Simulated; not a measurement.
# MnAl6: one candidate structure, part 2 of 2

Aim: relax MnAl6 from this start, structure listed in a database for this formula (Cmcm, No. 63), and see where it ends.

DFT PBE, scalar-relativistic, plane waves, PAW. Earlier steps stand in the parts before.

## Step 3: The relaxation

input.yaml

```yaml
crystal:
  lattice:
    - [3.7313773884, -3.1920474463, 0.0]
    - [3.7313773884, 3.1920474463, 0.0]
    - [0.0, 0.0, 8.75733792]
  atoms:
    - { symbol: Mn, position: [0.45851624, 0.54148376, 0.75] }
    - { symbol: Mn, position: [0.54148376, 0.45851624, 0.25] }
    - { symbol: Al, position: [0.60370073, 0.0292023, 0.75] }
    - { symbol: Al, position: [0.39629927, 0.9707977, 0.25] }
    - { symbol: Al, position: [0.32678622, 0.32678622, 0.0] }
    - { symbol: Al, position: [0.67321378, 0.67321378, 0.5] }
    - { symbol: Al, position: [0.67321378, 0.67321378, 0.0] }
    - { symbol: Al, position: [0.32678622, 0.32678622, 0.5] }
    - { symbol: Al, position: [0.85817222, 0.14182778, 0.10044013] }
    - { symbol: Al, position: [0.14182778, 0.85817222, 0.60044013] }
    - { symbol: Al, position: [0.85817222, 0.14182778, 0.39955987] }
    - { symbol: Al, position: [0.14182778, 0.85817222, 0.89955987] }
    - { symbol: Al, position: [0.0292023, 0.60370073, 0.25] }
    - { symbol: Al, position: [0.9707977, 0.39629927, 0.75] }
basis:
  ecutwfc: 420
kpoints:
  mp_grid: { grid: [8, 8, 4] }
hamiltonian:
  xc: pbe
scf:
  occupations: { method: gaussian, width: 0.1 }
output:
  forces: true
  stress: true
  eigenvalues: true
relax:
  adjacent_minimum: "off"
  f_tol: 0.01
  max_steps: 80
  cell: { stress_tol: 0.05 }
```

On the command line:

```
> dft run input.yaml --threads 1 --pin off --max-ram 2560MiB --backend cpu --events-out ev --progress --plain --runs-dir out
```

What it wrote:

```text
Warning: RAYON_NUM_THREADS=1 ignored (pool sized by the plan → 1); use --threads N
Engine: dft, x86_64-unknown-linux-gnu
Pseudopotentials: kind: paw
Pseudopotential: Mn, paw, valence charge 15, recommended cutoff 420 eV (normal), Mn.paw
Pseudopotential: Al, paw, valence charge 3, recommended cutoff 420 eV (normal), Al.paw
Functional definition: PBE
  parameter kappa = 0.804
  parameter beta = 0.06672455060314922
  exchange = pbe_x(kappa = kappa, mu = beta*pi^2/3)
  correlation = pbe_c(beta = beta)
Crystal: 14 atoms, lattice volume = 208.613 Å³
Basis set: ecut = 420 eV, 4067 PW (Γ), exchange–correlation on 72×72×120 points (8 copies of the dense FFT grid, shifted against one another)
Bands: 47, of which v1, the nominal top of the filled ones, is band 33 counted from 1 (32 counted from 0)
Symmetry: 8 space group operations
Space group: Cmcm (ITA 63), of the structure as read, at distance tolerance 5.9e-5 Å
k-points: 63 of 256
Non-local potential: Mn, projectors of the file, l = 0: 3, l = 1: 2, l = 2: 3, l = 3: 1
Non-local potential: Al, projectors of the file, l = 0: 2, l = 1: 2, l = 2: 1
PAW form: soft (Blöchl's): semilocal exchange-correlation on the pseudo side does not see the compensation charge
PAW one-centre angular grid: Mn, 590 points (default); XC on 64 Gauss nodes
PAW one-centre angular grid: Al, 110 points (default); XC on 64 Gauss nodes
Initial density: superposition of atomic densities (neutral atoms: chi_scale 0, normalization atom), corrected by the library's trained network
Initial wavefunctions: pseudopotential atomic-orbital guess
Functional: x = pbe(κ = 0.804, μ = 0.2195149727645171), c = pbe(β = 0.06672455060314922)
SCF iter   1: F=—  HF=-14250.024814 eV  |F-HF|=—  |Δ(HF+E_count)|=         —  Δρ=1.17e-2  dr2=3.31e-1  ethr=1.77e-3  ⟨swp⟩=7.2  Hψ=13326  notcnv=0  defer=13
preconditioner: auto → Kerker (q_TF=auto, 2.252 Å⁻¹)  [metal: Δε(μ)=0.007 eV  Ē_g=6.050 eV  σ=0.100 eV  W_gap=0.04  n_scr=42 (ndim 8)  ℏωp=18.2 eV  f_vac=0.000  D(μ)=3.65/eV (n_scr^D=18)]
SCF iter   2: F=—  HF=-14250.009286 eV  |F-HF|=—  |Δ(HF+E_count)|=   1.55e-2  Δρ=6.03e-3  dr2=9.55e-2  ethr=5.01e-4  ⟨swp⟩=1.9  Hψ=3717  notcnv=0  defer=54
SCF iter   3: F=—  HF=-14250.003723 eV  |F-HF|=—  |Δ(HF+E_count)|=   5.56e-3  Δρ=9.52e-4  dr2=1.75e-3  ethr=1.45e-4  ⟨swp⟩=1.7  Hψ=2771  notcnv=0  defer=54
SCF iter   4: F=—  HF=-14250.003658 eV  |F-HF|=—  |Δ(HF+E_count)|=   6.57e-5  Δρ=1.75e-4  dr2=5.63e-5  ethr=2.66e-6  ⟨swp⟩=2.0  Hψ=3076  notcnv=0  defer=54
SCF iter   5: F=—  HF=-14250.003925 eV  |F-HF|=—  |Δ(HF+E_count)|=   2.67e-4  Δρ=6.10e-5  dr2=3.32e-6  ethr=8.53e-8  ⟨swp⟩=2.3  Hψ=4672  notcnv=0  defer=78
SCF iter   6: F=—  HF=-14250.003924 eV  |F-HF|=—  |Δ(HF+E_count)|=   1.13e-6  Δρ=1.44e-5  dr2=4.45e-7  ethr=5.03e-9  ⟨swp⟩=2.0  Hψ=4611  notcnv=0  defer=78
SCF iter   7: F=-14250.003924 eV  HF=-14250.003924 eV  |F-HF|=7.02e-8  |Δ(HF+E_count)|=   3.01e-8  Δρ=5.78e-6  dr2=7.19e-8  ethr=1.52e-10  ⟨swp⟩=9.7  Hψ=11844  notcnv=0
SCF 1 converged in 7 iterations: F = -14250.003924 eV  dr2 = 7.19e-8
relax step   1: F+E_penalty+E_count = -14250.00392356 eV  Δ(F+E_penalty+E_count) = +0.000e0 eV  max|allowed force component| = 1.031e-1 eV/Å  Δτ_max = 0.0000 Å  P = +3.310 GPa  Ω = 208.613 Å³  (7 SCF iters, dr2 threshold 1.00e-7 eV, accepted)
Crystal: 14 atoms, lattice volume = 214.747 Å³
Basis set: ecut = 420 eV, 4215 PW (Γ), exchange–correlation on 72×72×120 points (8 copies of the dense FFT grid, shifted against one another)
Initial density: handed on by an earlier stage of this run
Initial wavefunctions: those handed on with the density
iter 1 solved again at ethr=1.66e-4 eV; its pass at ethr=3.10e-3 eV (dr2=1.10e-1 eV) is discarded
SCF iter   1: F=—  HF=-14250.074928 eV  |F-HF|=—  |Δ(HF+E_count)|=         —  Δρ=4.94e-3  dr2=1.10e-1  ethr=1.66e-4  ⟨swp⟩=1.2  Hψ=17250  notcnv=0
preconditioner: auto → Kerker (q_TF=auto, 2.241 Å⁻¹)  [metal: Δε(μ)=0.010 eV  Ē_g=5.912 eV  σ=0.100 eV  W_gap=0.05  n_scr=42 (ndim 8)  ℏωp=17.9 eV  f_vac=0.000  D(μ)=3.55/eV (n_scr^D=18)]
SCF iter   2: F=—  HF=-14250.067939 eV  |F-HF|=—  |Δ(HF+E_count)|=   6.99e-3  Δρ=2.66e-3  dr2=3.53e-2  ethr=1.66e-4  ⟨swp⟩=1.0  Hψ=2961  notcnv=0
SCF iter   3: F=—  HF=-14250.064174 eV  |F-HF|=—  |Δ(HF+E_count)|=   3.76e-3  Δρ=1.88e-4  dr2=9.80e-5  ethr=5.34e-5  ⟨swp⟩=1.0  Hψ=2961  notcnv=0
SCF iter   4: F=—  HF=-14250.064462 eV  |F-HF|=—  |Δ(HF+E_count)|=   2.88e-4  Δρ=1.32e-4  dr2=4.80e-5  ethr=1.49e-7  ⟨swp⟩=2.4  Hψ=4665  notcnv=0
iter 5 did not close the SCF: its close was put off for the readings that it lacked (scf_convergence_deferred on its scf_iter line)
SCF iter   5: F=-14250.064458 eV  HF=-14250.064459 eV  |F-HF|=6.60e-7  |Δ(HF+E_count)|=   3.38e-6  Δρ=2.21e-5  dr2=9.46e-7  ethr=7.27e-8  ⟨swp⟩=1.3  Hψ=3080  notcnv=0
SCF iter   6: F=-14250.064458 eV  HF=-14250.064458 eV  |F-HF|=2.75e-8  |Δ(HF+E_count)|=   2.76e-7  Δρ=5.09e-6  dr2=4.64e-8  ethr=1.43e-9  ⟨swp⟩=5.1  Hψ=12229  notcnv=0
SCF 2 converged in 6 iterations: F = -14250.064458 eV  dr2 = 4.64e-8
relax step   2: F+E_penalty+E_count = -14250.06445825 eV  Δ(F+E_penalty+E_count) = -6.053e-2 eV  max|allowed force component| = 7.582e-2 eV/Å  Δτ_max = 0.0176 Å  P = +0.104 GPa  Ω = 214.747 Å³  energy of the carried Pulay correction = -2.529e-3 eV  (6 SCF iters, dr2 threshold 1.40e-6 eV, accepted)
Crystal: 14 atoms, lattice volume = 214.807 Å³
Basis set: ecut = 420 eV, 4207 PW (Γ), exchange–correlation on 72×72×120 points (8 copies of the dense FFT grid, shifted against one another)
iter 1 solved again at ethr=6.39e-6 eV; its pass at ethr=3.10e-3 eV (dr2=4.22e-3 eV) is discarded
SCF iter   1: F=—  HF=-14250.066579 eV  |F-HF|=—  |Δ(HF+E_count)|=         —  Δρ=1.04e-3  dr2=4.33e-3  ethr=6.39e-6  ⟨swp⟩=1.8  Hψ=12995  notcnv=0
preconditioner: auto → Kerker (q_TF=auto, 2.241 Å⁻¹)  [metal: Δε(μ)=0.026 eV  Ē_g=5.913 eV  σ=0.100 eV  W_gap=0.15  n_scr=42 (ndim 8)  ℏωp=17.9 eV  f_vac=0.000  D(μ)=3.48/eV (n_scr^D=18)]
SCF iter   2: F=—  HF=-14250.066280 eV  |F-HF|=—  |Δ(HF+E_count)|=   2.98e-4  Δρ=5.16e-4  dr2=1.26e-3  ethr=6.39e-6  ⟨swp⟩=1.0  Hψ=2961  notcnv=0
SCF iter   3: F=—  HF=-14250.066129 eV  |F-HF|=—  |Δ(HF+E_count)|=   1.52e-4  Δρ=4.13e-5  dr2=6.97e-6  ethr=1.91e-6  ⟨swp⟩=1.0  Hψ=2972  notcnv=0
SCF iter   4: F=—  HF=-14250.066408 eV  |F-HF|=—  |Δ(HF+E_count)|=   2.79e-4  Δρ=2.75e-5  dr2=1.93e-6  ethr=1.06e-8  ⟨swp⟩=2.1  Hψ=4841  notcnv=0
iter 5 did not close the SCF: its close was put off for the readings that it lacked (scf_convergence_deferred on its scf_iter line)
SCF iter   5: F=-14250.066408 eV  HF=-14250.066408 eV  |F-HF|=1.19e-8  |Δ(HF+E_count)|=   1.26e-7  Δρ=4.48e-6  dr2=2.38e-8  ethr=2.92e-9  ⟨swp⟩=1.1  Hψ=2979  notcnv=0
SCF iter   6: F=-14250.066408 eV  HF=-14250.066408 eV  |F-HF|=1.30e-9  |Δ(HF+E_count)|=   9.02e-9  Δρ=1.33e-6  dr2=2.01e-9  ethr=3.60e-11  ⟨swp⟩=2.7  Hψ=9304  notcnv=0
SCF 3 converged in 6 iterations: F = -14250.066408 eV  dr2 = 2.01e-9
relax step   3: F+E_penalty+E_count = -14250.06640809 eV  Δ(F+E_penalty+E_count) = -1.950e-3 eV  max|allowed force component| = 1.505e-2 eV/Å  Δτ_max = 0.0082 Å  P = +0.000 GPa  Ω = 214.807 Å³  energy of the carried Pulay correction = -2.554e-3 eV  (6 SCF iters, dr2 threshold 3.59e-7 eV, accepted)
Crystal: 14 atoms, lattice volume = 214.787 Å³
iter 1 solved again at ethr=3.42e-7 eV; its pass at ethr=3.10e-3 eV (dr2=2.26e-4 eV) is discarded
SCF iter   1: F=—  HF=-14250.066258 eV  |F-HF|=—  |Δ(HF+E_count)|=         —  Δρ=2.55e-4  dr2=2.29e-4  ethr=3.42e-7  ⟨swp⟩=2.0  Hψ=12177  notcnv=0
preconditioner: auto → Kerker (q_TF=auto, 2.241 Å⁻¹)  [metal: Δε(μ)=0.027 eV  Ē_g=5.914 eV  σ=0.100 eV  W_gap=0.15  n_scr=42 (ndim 8)  ℏωp=17.9 eV  f_vac=0.000  D(μ)=3.48/eV (n_scr^D=18)]
SCF iter   2: F=—  HF=-14250.066246 eV  |F-HF|=—  |Δ(HF+E_count)|=   1.22e-5  Δρ=1.20e-4  dr2=6.32e-5  ethr=3.42e-7  ⟨swp⟩=1.0  Hψ=2961  notcnv=0
SCF iter   3: F=—  HF=-14250.066502 eV  |F-HF|=—  |Δ(HF+E_count)|=   2.56e-4  Δρ=1.02e-5  dr2=4.84e-7  ethr=9.57e-8  ⟨swp⟩=1.1  Hψ=3049  notcnv=0
SCF iter   4: F=—  HF=-14250.066513 eV  |F-HF|=—  |Δ(HF+E_count)|=   1.06e-5  Δρ=4.89e-6  dr2=5.52e-8  ethr=7.33e-10  ⟨swp⟩=2.2  Hψ=4453  notcnv=0
iter 5 did not close the SCF: its close was put off for the readings that it lacked (scf_convergence_deferred on its scf_iter line)
SCF iter   5: F=-14250.066513 eV  HF=-14250.066513 eV  |F-HF|=1.22e-9  |Δ(HF+E_count)|=   6.60e-9  Δρ=9.91e-7  dr2=1.91e-9  ethr=8.36e-11  ⟨swp⟩=2.8  Hψ=4578  notcnv=0
SCF iter   6: F=-14250.066513 eV  HF=-14250.066513 eV  |F-HF|=2.58e-10  |Δ(HF+E_count)|=  5.38e-10  Δρ=3.63e-7  dr2=3.05e-10  ethr=2.89e-12  ⟨swp⟩=2.5  Hψ=9161  notcnv=0
SCF 4 converged in 6 iterations: F = -14250.066513 eV  dr2 = 3.05e-10
relax step   4: F+E_penalty+E_count = -14250.06651264 eV  Δ(F+E_penalty+E_count) = -1.045e-4 eV  max|allowed force component| = 2.518e-3 eV/Å  Δτ_max = 0.0012 Å  P = -0.000 GPa  Ω = 214.787 Å³  energy of the carried Pulay correction = -2.545e-3 eV  (6 SCF iters, dr2 threshold 1.77e-8 eV, accepted)
Initial wavefunctions: pseudopotential atomic-orbital guess (no wavefunctions were taken with the density)
iter 1 solved again at ethr=4.10e-6 eV; its pass at ethr=3.10e-3 eV (dr2=2.71e-3 eV) is discarded
SCF iter   1: F=—  HF=-14250.069210 eV  |F-HF|=—  |Δ(HF+E_count)|=         —  Δρ=3.28e-5  dr2=5.05e-7  ethr=4.10e-6  ⟨swp⟩=2.1  Hψ=18327  notcnv=0
eigensolver tolerance schedule: the retry pair's looser diagonalisation over-reported the residual by 5352.60 of it (diagonalisation noise at an unbounded share of the residual, at the tolerance the schedule requests for it); recorded, not acted on — ethr = c·dr2/N_el stays at c = 1.0e-1
preconditioner: auto → Kerker (q_TF=auto, 2.241 Å⁻¹)  [metal: Δε(μ)=0.028 eV  Ē_g=5.914 eV  σ=0.100 eV  W_gap=0.16  n_scr=42 (ndim 8)  ℏωp=17.9 eV  f_vac=0.000  D(μ)=3.47/eV (n_scr^D=18)]
SCF iter   2: F=—  HF=-14250.069481 eV  |F-HF|=—  |Δ(HF+E_count)|=   2.72e-4  Δρ=1.60e-5  dr2=5.45e-8  ethr=7.66e-10  ⟨swp⟩=2.2  Hψ=5006  notcnv=0
SCF iter   3: F=—  HF=-14250.069482 eV  |F-HF|=—  |Δ(HF+E_count)|=   4.66e-7  Δρ=3.93e-6  dr2=4.38e-9  ethr=8.26e-11  ⟨swp⟩=2.1  Hψ=4390  notcnv=0
SCF iter   4: F=—  HF=-14250.069482 eV  |F-HF|=—  |Δ(HF+E_count)|=   2.98e-8  Δρ=4.21e-7  dr2=4.76e-10  ethr=6.64e-12  ⟨swp⟩=2.0  Hψ=4584  notcnv=0
iter 5 did not close the SCF: its close was put off for the readings that it lacked (scf_convergence_deferred on its scf_iter line)
SCF iter   5: F=-14250.069482 eV  HF=-14250.069482 eV  |F-HF|=9.09e-12  |Δ(HF+E_count)|=  5.28e-11  Δρ=1.03e-7  dr2=2.17e-11  ethr=1.00e-12  ⟨swp⟩=1.0  Hψ=2961  notcnv=0
SCF iter   6: F=-14250.069482 eV  HF=-14250.069482 eV  |F-HF|=1.82e-12  |Δ(HF+E_count)|=  3.64e-12  Δρ=4.78e-8  dr2=4.63e-12  ethr=1.00e-12  ⟨swp⟩=3.7  Hψ=9424  notcnv=0
SCF 5 converged in 6 iterations: F = -14250.069482 eV  dr2 = 4.63e-12
relax step   5: F+E_penalty+E_count = -14250.06948197 eV  Δ(F+E_penalty+E_count) = -2.969e-3 eV  max|allowed force component| = 2.344e-3 eV/Å  Δτ_max = 0.0000 Å  P = +0.022 GPa  Ω = 214.787 Å³  stress off target by 3.04e-2 GPa  SCF on the basis re-selected at this cell (its energy is not comparable with the rows above)  (6 SCF iters)
basis re-selected at this cell: Δ(F+E_penalty+E_count) = -2.969e-3 eV, ΔP = +0.022 GPa vs the last step (what re-selecting the basis moved, of the pressure what is left beyond the Pulay correction that the steps carried, after the strain that the cell walked since its last selection, with what the two solves' SCF thresholds leave and, on support functions, any second-order correction that the steps lacked; it is no measure of the basis error at this ecutwfc). This SCF's stress stands 3.04e-2 GPa from its target on what of the cell is left free (relax.cell.stress_tol is 5.00e-2 GPa) and its largest allowed force component is 2.34e-3 eV/Å (relax.f_tol is 1.00e-2 eV/Å): within both
SCF converged after 6 iterations
Free energy (F): -14250.069482 eV
Harris-Foulkes:  -14250.069482 eV  (|F-HF|=1.82e-12)
Internal energy: -14250.052125 eV  (E = F + TS)
E sigma→0 (E₀):  -14250.060804 eV
Entropy (-TS):   -0.017357 eV (-1.240 meV/atom)
Fermi energy:    9.176554 eV
--- Per-component energies (eV) ---
  E_band       = -461.033223
  E_kinetic    = 902.900043
  E_local      = -6258.567023  (includes V_loc(G=0)·N_el)
  E_nonlocal   = 600.942918
  E_hartree    = 2791.622168
  E_xc         = -710.899647
  E_vxc        = -647.520167  (∫ρ·V_xc dr)
  E_paw        = -8208.231118  (= ΣΔE_a)
  E_vpaw       = -642.033165  (= ΣTr[D̂ρ^β])
  E_aug_tail   = -0.000044  (compensation charges beyond the density's cutoff)
  E_ewald      = -3367.819421
  E_smearing   = -0.017357  (= −TS)
  E_closure    = 0.000000  (closes the sum)
  Σ components = -14250.069482   (vs F -14250.069482, Δ=0.00e0)
--- Forces (eV/Å), atoms counted from 1 ---
  atom   1  Mn    -0.00000000     0.00095533     0.00000000
  atom   2  Mn     0.00000000    -0.00095533    -0.00000000
  atom   3  Al    -0.00008331     0.00017111    -0.00000000
  atom   4  Al     0.00008331    -0.00017111     0.00000000
  atom   5  Al     0.00130647    -0.00000000     0.00000000
  atom   6  Al    -0.00130647     0.00000000     0.00000000
  atom   7  Al    -0.00130647     0.00000000    -0.00000000
  atom   8  Al     0.00130647    -0.00000000    -0.00000000
  atom   9  Al     0.00000000    -0.00121784    -0.00234381
  atom  10  Al    -0.00000000     0.00121784    -0.00234381
  atom  11  Al     0.00000000    -0.00121784     0.00234381
  atom  12  Al    -0.00000000     0.00121784     0.00234381
  atom  13  Al    -0.00008331    -0.00017111    -0.00000000
  atom  14  Al     0.00008331     0.00017111     0.00000000
  max |Σ_I F_I| component: 7.59e-18 eV/Å
--- Stress (GPa, compression-positive) ---
        0.030414       0.000000      -0.000000
        0.000000       0.010637      -0.000000
       -0.000000      -0.000000       0.025344
  P = ⅓ Tr σ = 0.0221 GPa (0.221 kbar)
--- Band table (eV; the first three rows and the last of 63) ---
  k-point 0: bands = ["-69.3520", "-69.3520", "-38.1642", "-38.1642", "-38.1363", "-38.1362", "-38.1298", "-38.1294", "-1.6801", "0.0832", "0.3380", "3.9569", "4.0030", "4.2677", "4.5066", "5.3027", "5.3703", "5.5090", "5.5181", "5.5340", "5.9985", "6.0586", "6.1600", "6.2279", "6.6664", "7.0434", "7.8131", "7.8461", "7.8743", "8.0319", "8.3441", "8.3536", "8.7207", "9.1574", "9.6581", "10.0426", "10.2904", "10.3905", "10.8686", "11.0159", "11.0420", "11.9956", "12.0435", "12.1332", "12.2216", "12.3076", "12.7312"]
  k-point 1: bands = ["-69.3520", "-69.3520", "-38.1642", "-38.1642", "-38.1362", "-38.1362", "-38.1298", "-38.1294", "-1.5607", "-0.6164", "1.2515", "3.7173", "4.0581", "4.3509", "4.4298", "4.5921", "4.9297", "5.1512", "5.1591", "5.3374", "6.5251", "6.5759", "6.6551", "6.9954", "7.0308", "7.2156", "7.6766", "7.7911", "7.9052", "8.1030", "8.2479", "8.4350", "8.8090", "8.8438", "9.7080", "10.1078", "10.2399", "10.3769", "10.7475", "10.8020", "10.8126", "10.8257", "11.1616", "12.0944", "12.3692", "12.4824", "12.7461"]
  k-point 2: bands = ["-69.3520", "-69.3520", "-38.1642", "-38.1642", "-38.1362", "-38.1362", "-38.1296", "-38.1296", "-1.2040", "-1.2040", "2.4664", "2.4664", "4.3328", "4.3328", "4.6017", "4.6017", "4.7424", "4.7424", "4.9233", "4.9233", "7.0475", "7.0475", "7.0999", "7.0999", "7.2583", "7.2583", "7.9027", "7.9027", "7.9304", "7.9304", "8.4425", "8.4425", "8.5688", "8.5688", "10.0426", "10.0426", "10.2488", "10.2488", "10.5378", "10.5378", "10.5909", "10.5909", "11.0622", "11.0622", "12.3105", "12.3105", "13.4580"]
  k-point 62: bands = ["-69.3520", "-69.3520", "-38.1644", "-38.1644", "-38.1364", "-38.1364", "-38.1296", "-38.1296", "1.2572", "1.2572", "1.3387", "1.3387", "2.2536", "2.2536", "2.4010", "2.4010", "4.7349", "4.7349", "4.8616", "4.8616", "5.5734", "5.5734", "6.0411", "6.0411", "7.8942", "7.8942", "8.2437", "8.2437", "8.6828", "8.6828", "8.7900", "8.7900", "9.1920", "9.1920", "12.1999", "12.1999", "12.2423", "12.2423", "12.5304", "12.5304", "12.7651", "12.7651", "12.9160", "12.9160", "12.9488", "12.9488", "13.2301"]
--- Relaxed structure (4 steps of the walk, 4 accepted, 1 SCFs on fresh bases) ---
  F+E_penalty+E_count = -14250.06948197 eV   max|allowed force component| = 2.344e-3 eV/Å   (the final SCF, on the basis selected at the relaxed cell)
  cell:  # Å, volume = 214.7867 Å³
    - [3.767770447096726, -3.23006787946694, -3.465912961951561e-18]
    - [3.767770447096726, 3.23006787946694, 3.465912961951572e-18]
    - [1.2370530137438202e-32, 9.508684165800888e-18, 8.824322614518364]
  atoms:
    - { symbol: Mn, position: [0.4567959150550436, 0.5432040849449563, 0.75] }
    - { symbol: Mn, position: [0.5432040849449563, 0.4567959150550436, 0.24999999999999997] }
    - { symbol: Al, position: [0.6033555307092218, 0.03140130981849393, 0.75] }
    - { symbol: Al, position: [0.3966444692907782, 0.968598690181506, 0.24999999999999997] }
    - { symbol: Al, position: [0.3266564520223325, 0.3266564520223325, 1.3264820832744684e-21] }
    - { symbol: Al, position: [0.6733435479776676, 0.6733435479776676, 0.49999999999999994] }
    - { symbol: Al, position: [0.6733435479776676, 0.6733435479776676, 1.3264820832742205e-21] }
    - { symbol: Al, position: [0.3266564520223325, 0.3266564520223325, 0.49999999999999994] }
    - { symbol: Al, position: [0.8594856390545356, 0.14051436094546438, 0.10041145556893434] }
    - { symbol: Al, position: [0.14051436094546438, 0.8594856390545356, 0.6004114555689342] }
    - { symbol: Al, position: [0.8594856390545356, 0.14051436094546438, 0.3995885444310656] }
    - { symbol: Al, position: [0.14051436094546438, 0.8594856390545356, 0.8995885444310657] }
    - { symbol: Al, position: [0.03140130981849393, 0.6033555307092218, 0.24999999999999997] }
    - { symbol: Al, position: [0.968598690181506, 0.3966444692907782, 0.75] }
```

It took 98 s on 1 thread of Intel Xeon 6975P-C (Granite Rapids), shared host; peak memory 0.81 GiB.

The steps of the relaxation:

```csv
step,energy from step 1 (eV/cell),largest force component (eV/Å),pressure (GPa),volume (Å³)
1,0.0000,0.1031,3.31,208.61
2,-0.0605,0.0758,0.10,214.75
3,-0.0625,0.0151,0.00,214.81
4,-0.0626,0.0025,0.00,214.79
5,-0.0656,0.0023,0.02,214.79
```

Step 1 is the start. Step 5 repeats the geometry before it on a plane-wave basis chosen anew for that cell, so its energy need not be comparable with the rows above.

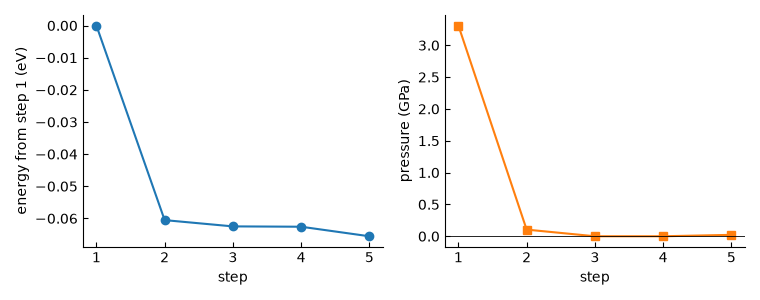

Energy and pressure along the relaxation.

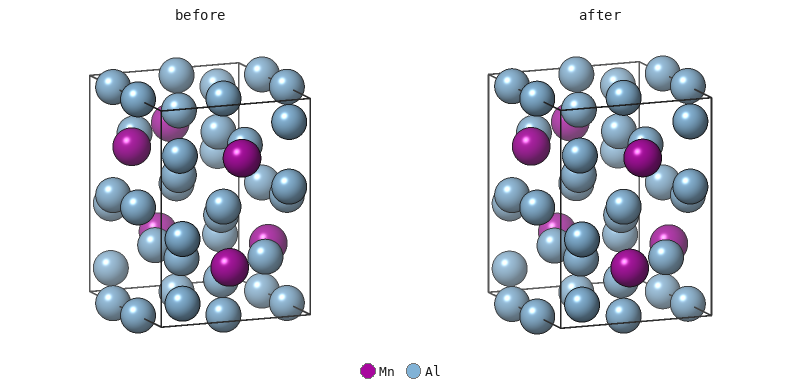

The structure before (left) and after (right) the relaxation, drawn at the same scale. The change is too small to see at this scale.

Lengths and angles in the start's conventional setting:

|  | before | after | change |
| --- | --- | --- | --- |
| a (Å) | 7.463 | 7.536 | +1.0 % |
| b (Å) | 6.384 | 6.460 | +1.2 % |
| c (Å) | 8.757 | 8.824 | +0.8 % |
| volume (Å³/atom) | 14.90 | 15.34 | +3.0 % |
| shortest distance (Å) | 2.409 | 2.433 | +1.0 % |
| space group (0.01 Å) | Cmcm | Cmcm | same |

Forces and stress were held to the start's 8 operations: a distortion of lower symmetry was not tested.

## Step 4: Results

The summary covers parts 1 to 2. Changes of volume or cell count from the first structure of part 1.

Formation energies count from the elements, computed with the same settings in runs not shown here.

```
                          quantity                                                                      value
               cell (conventional)  a = 7.536 Å, b = 6.460 Å, c = 8.824 Å, α = 90.00°, β = 90.00°, γ = 90.00°
                       space group                                                              Cmcm (No. 63)
                            volume                                                              15.34 Å³/atom
                   gap on the mesh                                                               none (metal)
formation energy from the elements                                                             -0.164 eV/atom
```

The space group stayed Cmcm, and from the first guess the volume went from 14.90 to 15.34 Å³/atom. With -0.16 eV/atom it lies under the elements, which doesn't yet make it stable against other compounds of them. A spin-polarised run here lost its starting moments, which speaks against magnetism, though one start doesn't rule it out.
